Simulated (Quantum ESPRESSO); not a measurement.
**Collinear magnetic orders of YbSb with Quantum ESPRESSO**

A self-consistent run ends on one state, which hangs on the start. Several orders of YbSb are started in Quantum ESPRESSO and their energies compared.

Main program and level: Quantum ESPRESSO 7.5; PBE with U = 6 eV on Yb f (atomic projectors); plane waves with SSSP 1.3 efficiency PBE potentials, no spin-orbit coupling.

## 1. Set-up

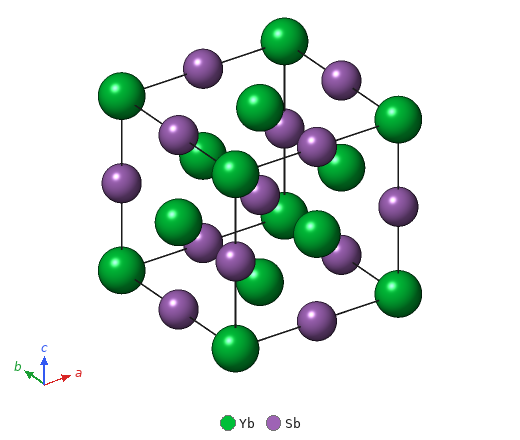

The starting structure, seen from a free direction (ytterbium green, antimony purple). This picture shows the conventional cell, with its axes. Some periodic images of atoms are drawn too.

The cell comes from the Crystallography Open Database.

## 2. Run 1 (ferro +)

The signs are those of the starting moments on the seeded atoms, the atoms that are given a moment.

Contents of pw.in:

```
&CONTROL
  calculation = 'scf'
  prefix = 'pwscf'
  outdir = './tmp'
  pseudo_dir = './pseudo'
  disk_io = 'nowf'
/
&SYSTEM
  ibrav = 0
  nat = 2
  ntyp = 2
  ecutwfc = 50
  ecutrho = 400
  nbnd = 27
  occupations = 'smearing'
  smearing = 'fd'
  degauss = 0.00734986
  nspin = 2
  starting_magnetization(1) = 0.0417
  starting_magnetization(2) = 0
/
&ELECTRONS
  conv_thr = 4d-09
  electron_maxstep = 150
  mixing_beta = 0.3
/
ATOMIC_SPECIES
Yb    173.0540 Yb.paw.z_24.atompaw.wentzcovitch.v1.2.upf
Sb    121.7600 sb_pbe_v1.4.uspp.F.UPF
CELL_PARAMETERS bohr
   0.0000000000    5.5954790550    5.5954790550
   5.5954790550    0.0000000000    5.5954790550
   5.5954790550    5.5954790550    0.0000000000
ATOMIC_POSITIONS crystal
Yb      0.0000000000    0.0000000000    0.0000000000
Sb      0.5000000000    0.5000000000    0.5000000000
K_POINTS automatic
8 8 8 0 0 0
HUBBARD {atomic}
U Yb-4f 6.0000
```

On the command line:

```console
OMP_NUM_THREADS=1 mpirun -n 4 pw.x -nk 4 -in pw.in > pw.out
```

Output:

```text
Program PWSCF v.7.5 starts

     file Yb.paw.z_24.atompaw.wentzcovitch.v1.2.upf: wavefunction(s)  6S 0P 5D 0D 4F 0F renormalized
     Message from routine setup:
     using ibrav=0 with symmetry is DISCOURAGED, use correct ibrav instead

     K-points division:     npool     =       4
     Subspace diagonalization in iterative solution of the eigenvalue problem:

     G-vector sticks info
     --------------------
     sticks:   dense  smooth     PW     G-vecs:    dense   smooth      PW
     Sum        1735     859    253                47447    16625    2741

     Using Slab Decomposition

     bravais-lattice index     =            0
     lattice parameter (alat)  =       7.9132  a.u.
     unit-cell volume          =     350.3820 (a.u.)^3
     number of atoms/cell      =            2
     number of atomic types    =            2
     number of electrons       =        39.00
     number of Kohn-Sham states=           27
     kinetic-energy cutoff     =      50.0000  Ry
     charge density cutoff     =     400.0000  Ry
     scf convergence threshold =      4.0E-09
     mixing beta               =       0.3000
     number of iterations used =            8  plain     mixing
     Exchange-correlation=  SLA  PW   PBX  PBC
                           (   1   4   3   4   0   0   0)
     Hubbard projectors: atomic
     Hubbard parameters of DFT+U (Dudarev formulation) in eV:
     U(Yb-4f) =  6.0000

     Internal variables: lda_plus_u =T, lda_plus_u_kind = 0

     Internal variables: orbital_resolved =F, hub_pot_fix =F, apply_U = F

     celldm(1)=   7.913202  celldm(2)=   0.000000  celldm(3)=   0.000000
     celldm(4)=   0.000000  celldm(5)=   0.000000  celldm(6)=   0.000000

     crystal axes: (cart. coord. in units of alat)
               a(1) = (   0.000000   0.707107   0.707107 )
               a(2) = (   0.707107   0.000000   0.707107 )
               a(3) = (   0.707107   0.707107   0.000000 )

     reciprocal axes: (cart. coord. in units 2 pi/alat)
               b(1) = ( -0.707107  0.707107  0.707107 )
               b(2) = (  0.707107 -0.707107  0.707107 )
               b(3) = (  0.707107  0.707107 -0.707107 )

     PseudoPot. # 1 for Yb read from file:
     Yb.paw.z_24.atompaw.wentzcovitch.v1.2.upf
     Pseudo is Projector augmented-wave + core cor, Zval = 24.0
     Generated using ATOMPAW code
     Shape of augmentation charge: BESSEL
     Using radial grid of 1117 points,  8 beta functions with:
                l(1) =   0
                l(2) =   0
                l(3) =   1
                l(4) =   1
                l(5) =   2
                l(6) =   2
                l(7) =   3
                l(8) =   3
     Q(r) pseudized with 0 coefficients

     PseudoPot. # 2 for Sb read from file:
     sb_pbe_v1.4.uspp.F.UPF
     Pseudo is Ultrasoft + core correction, Zval = 15.0
     Generated by new atomic code, or converted to UPF format
     Using radial grid of  891 points,  6 beta functions with:
                l(1) =   0
                l(2) =   0
                l(3) =   1
                l(4) =   1
                l(5) =   2
                l(6) =   2
     Q(r) pseudized with  8 coefficients,  rinner =    1.350   1.350   1.350
                                                       1.350   1.350

     atomic species   valence    mass     pseudopotential
     Yb               24.00   173.05400     Yb( 1.00)
     Sb               15.00   121.76000     Sb( 1.00)

     Starting magnetic structure
     atomic species   magnetization
     Yb              0.042
     Sb              0.000

     48 Sym. Ops., with inversion, found

   Cartesian axes

     site n.     atom                  positions (alat units)
         1        Yb     tau(   1) = (   0.0000000   0.0000000   0.0000000  )
         2        Sb     tau(   2) = (   0.7071068   0.7071068   0.7071068  )

     number of k points=    29  Fermi-Dirac smearing, width (Ry)=  0.0073
                       cart. coord. in units 2pi/alat
        k(    1) = (   0.0000000   0.0000000   0.0000000), wk =   0.0019531
        k(    2) = (   0.0883883   0.0883883  -0.0883883), wk =   0.0156250
        k(    3) = (   0.1767767   0.1767767  -0.1767767), wk =   0.0156250
        k(    4) = (   0.2651650   0.2651650  -0.2651650), wk =   0.0156250
        k(    5) = (  -0.3535534  -0.3535534   0.3535534), wk =   0.0078125
        [... 24 further k-points ...]

     Dense  grid:    47447 G-vectors     FFT dimensions: (  54,  54,  54)

     Smooth grid:    16625 G-vectors     FFT dimensions: (  36,  36,  36)

     Check: negative core charge=   -0.000001
     Generating pointlists ...
     new r_m :   0.2917 (alat units)  2.3081 (a.u.) for type    1
     new r_m :   0.2917 (alat units)  2.3081 (a.u.) for type    2

     Initial potential from superposition of free atoms

     starting charge      37.9960, renormalised to      39.0000

     STARTING HUBBARD OCCUPATIONS:

     =================== HUBBARD OCCUPATIONS ===================
     ------------------------ ATOM    1 ------------------------
     Tr[ns(  1)] (up, down, total) =   7.00000  6.00000 13.00000
     Atomic magnetic moment for atom   1 =   1.00000
     [... lines left out ...]
     Number of occupied Hubbard levels =   13.0000

     Atomic wfc used for Hubbard projectors are NOT orthogonalized

     Starting wfcs are   41 randomized atomic wfcs
     Checking if some PAW data can be deallocated...

     Self-consistent Calculation

     iteration #  1     ecut=    50.00 Ry     beta= 0.30
     Davidson diagonalization with overlap
     ethr =  1.00E-02,  avg # of iterations =  6.3

     =================== HUBBARD OCCUPATIONS ===================
     ------------------------ ATOM    1 ------------------------
     Tr[ns(  1)] (up, down, total) =   6.93722  5.76457 12.70180
     Atomic magnetic moment for atom   1 =   1.17265
     [... lines left out ...]
     Number of occupied Hubbard levels =   12.7018

     total energy              =   -1195.52059026 Ry
     estimated scf accuracy    <       1.41567399 Ry

     total magnetization       =     1.18 Bohr mag/cell
     absolute magnetization    =     1.22 Bohr mag/cell

     iteration #  2     ecut=    50.00 Ry     beta= 0.30
     Davidson diagonalization with overlap
     ethr =  3.63E-03,  avg # of iterations =  2.0

     total energy              =   -1196.05864849 Ry
     estimated scf accuracy    <       0.60235873 Ry

     total magnetization       =     0.05 Bohr mag/cell
     absolute magnetization    =     0.06 Bohr mag/cell

     iteration #  3     ecut=    50.00 Ry     beta= 0.30
     Davidson diagonalization with overlap
     ethr =  1.54E-03,  avg # of iterations =  2.0

     total energy              =   -1195.99146728 Ry
     estimated scf accuracy    <       0.14179861 Ry

     total magnetization       =     0.06 Bohr mag/cell
     absolute magnetization    =     0.07 Bohr mag/cell

     [... further iterations left out ...]

     iteration # 22     ecut=    50.00 Ry     beta= 0.30
     Davidson diagonalization with overlap
     ethr =  1.85E-08,  avg # of iterations =  1.7

     total energy              =   -1196.10584914 Ry
     estimated scf accuracy    <       0.00009823 Ry

     total magnetization       =     0.00 Bohr mag/cell
     absolute magnetization    =     0.00 Bohr mag/cell

     iteration # 23     ecut=    50.00 Ry     beta= 0.30
     Davidson diagonalization with overlap
     ethr =  1.85E-08,  avg # of iterations =  2.8

     total energy              =   -1196.10585876 Ry
     estimated scf accuracy    <       0.00000774 Ry

     total magnetization       =     0.00 Bohr mag/cell
     absolute magnetization    =     0.00 Bohr mag/cell

     iteration # 24     ecut=    50.00 Ry     beta= 0.30
     Davidson diagonalization with overlap
     ethr =  1.85E-08,  avg # of iterations =  1.0

     total energy              =   -1196.10585746 Ry
     estimated scf accuracy    <       0.00000367 Ry

     total magnetization       =     0.00 Bohr mag/cell
     absolute magnetization    =     0.00 Bohr mag/cell

     iteration # 25     ecut=    50.00 Ry     beta= 0.30
     Davidson diagonalization with overlap
     ethr =  9.41E-09,  avg # of iterations =  2.0

     Magnetic moment per site  (integrated on atomic sphere of radius R)
     atom   1 (R=0.292)  charge= 22.0708  magn=  0.0000
     atom   2 (R=0.292)  charge= 13.0550  magn=  0.0000

     End of self-consistent calculation

     =================== HUBBARD OCCUPATIONS ===================
     ------------------------ ATOM    1 ------------------------
     Tr[ns(  1)] (up, down, total) =   6.89714  6.89714 13.79428
     Atomic magnetic moment for atom   1 =   0.00000
     [... lines left out ...]
     Number of occupied Hubbard levels =   13.7943

     [... lines left out ...]
     the Fermi energy is    12.8963 ev

!    total energy              =   -1196.10585813 Ry
     estimated scf accuracy    <          1.1E-09 Ry
     smearing contrib. (-TS)   =      -0.00397582 Ry
     internal energy E=F+TS    =   -1196.10188231 Ry

     The total energy is F=E-TS. E is the sum of the following terms:
     one-electron contribution =    -442.03023960 Ry
     hartree contribution      =     213.03400232 Ry
     xc contribution           =     -82.70243771 Ry
     ewald contribution        =    -398.27529999 Ry
     Hubbard energy            =       0.04449836 Ry
     one-center paw contrib.   =    -486.17240570 Ry

     total magnetization       =     0.00 Bohr mag/cell
     absolute magnetization    =     0.00 Bohr mag/cell

     convergence has been achieved in  25 iterations

=------------------------------------------------------------------------------=
   JOB DONE.
=------------------------------------------------------------------------------=
```

Elapsed: 55 s, on 4 MPI ranks of Arm Neoverse V2, shared host; peak memory 0.93 GiB; 3.7 min of CPU time.

The spin moment in the atom's sphere vanishes on all atoms.

Numbers from this step:

```yaml
smearing_term_ts: 0.05409 eV
magnetization: 0 μB
absolute_magnetization: 0 μB
final_state: non-magnetic
```

(Continued in part 2 of 2.)

[Logs and program files are shortened in this print: banners, set-up blocks, solver, clock and traceback lines can be left out without a mark of their own.]

[Logs are printed without paths, hosts, clocks, repeated set-up lines and the standing remarks that a program may print on its own settings, such as how far it seeks lower states.]

[Hosts, paths, dates, database ids (printed as entryN), source tags and the programs' standing remarks are cut or masked in the printed files.]

[Where a cell is said to come from a database of computed structures, the database is the Materials Project.]
